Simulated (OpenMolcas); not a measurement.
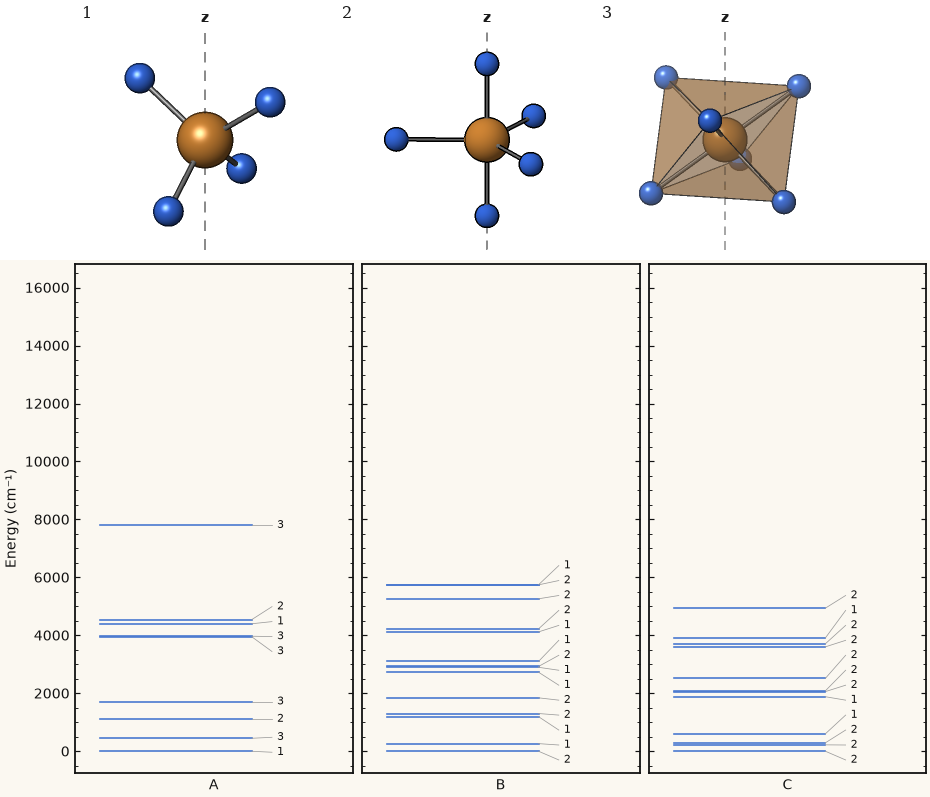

Cu³⁺ (3d⁸) among point charges in three arrangements (top) and its lowest levels in each (bottom, numbers are degeneracies). The calculation used state-averaged SS-CASPT2, IPEA shift 0.25, imaginary shift 0.1 hartree, closed shells 3s 3p correlated, active space 8 electrons in the shell 3d, basis ANO-RCC-VDZP, DKH2 scalar Hamiltonian, spin-orbit coupling by RASSI with atomic mean-field integrals (OpenMolcas).

(1) 4 point charges of −3 e at 1.61 Å, arranged as: tetrahedron (Td)
(2) 5 point charges of −1 e at 1.97 Å, arranged as: trigonal bipyramid (D3h), axial distortion 0.88
(3) 6 point charges of −1.3 e at 2.02 Å, arranged as: trigonal antiprism (D3d), axial distortion 1.07

> Match the level schemes to the arrangements.

A is (1). The ground level is A₁, non-degenerate, 100 % from states of spin multiplicity 3. The next level lies at 448 cm⁻¹ (T₁). B is (3). The ground level is E, doubly degenerate, 100 % from states of spin multiplicity 3. Its principal g values are 0.00, 0.00 and 8.14, easy-axis. The next level lies at 263 cm⁻¹ (A₁). C is (2). The ground level is E, doubly degenerate, 100 % from states of spin multiplicity 3. Its principal g values are 0.00, 0.00 and 5.11, easy-axis. The next level lies at 221 cm⁻¹.

Limits of the model: point charges lack covalency, field too small at true ligand charges.

Time and hardware: 3 timed runs behind this needed 1.5 to 3.4 s of wall time each, on one thread (processor not recorded).
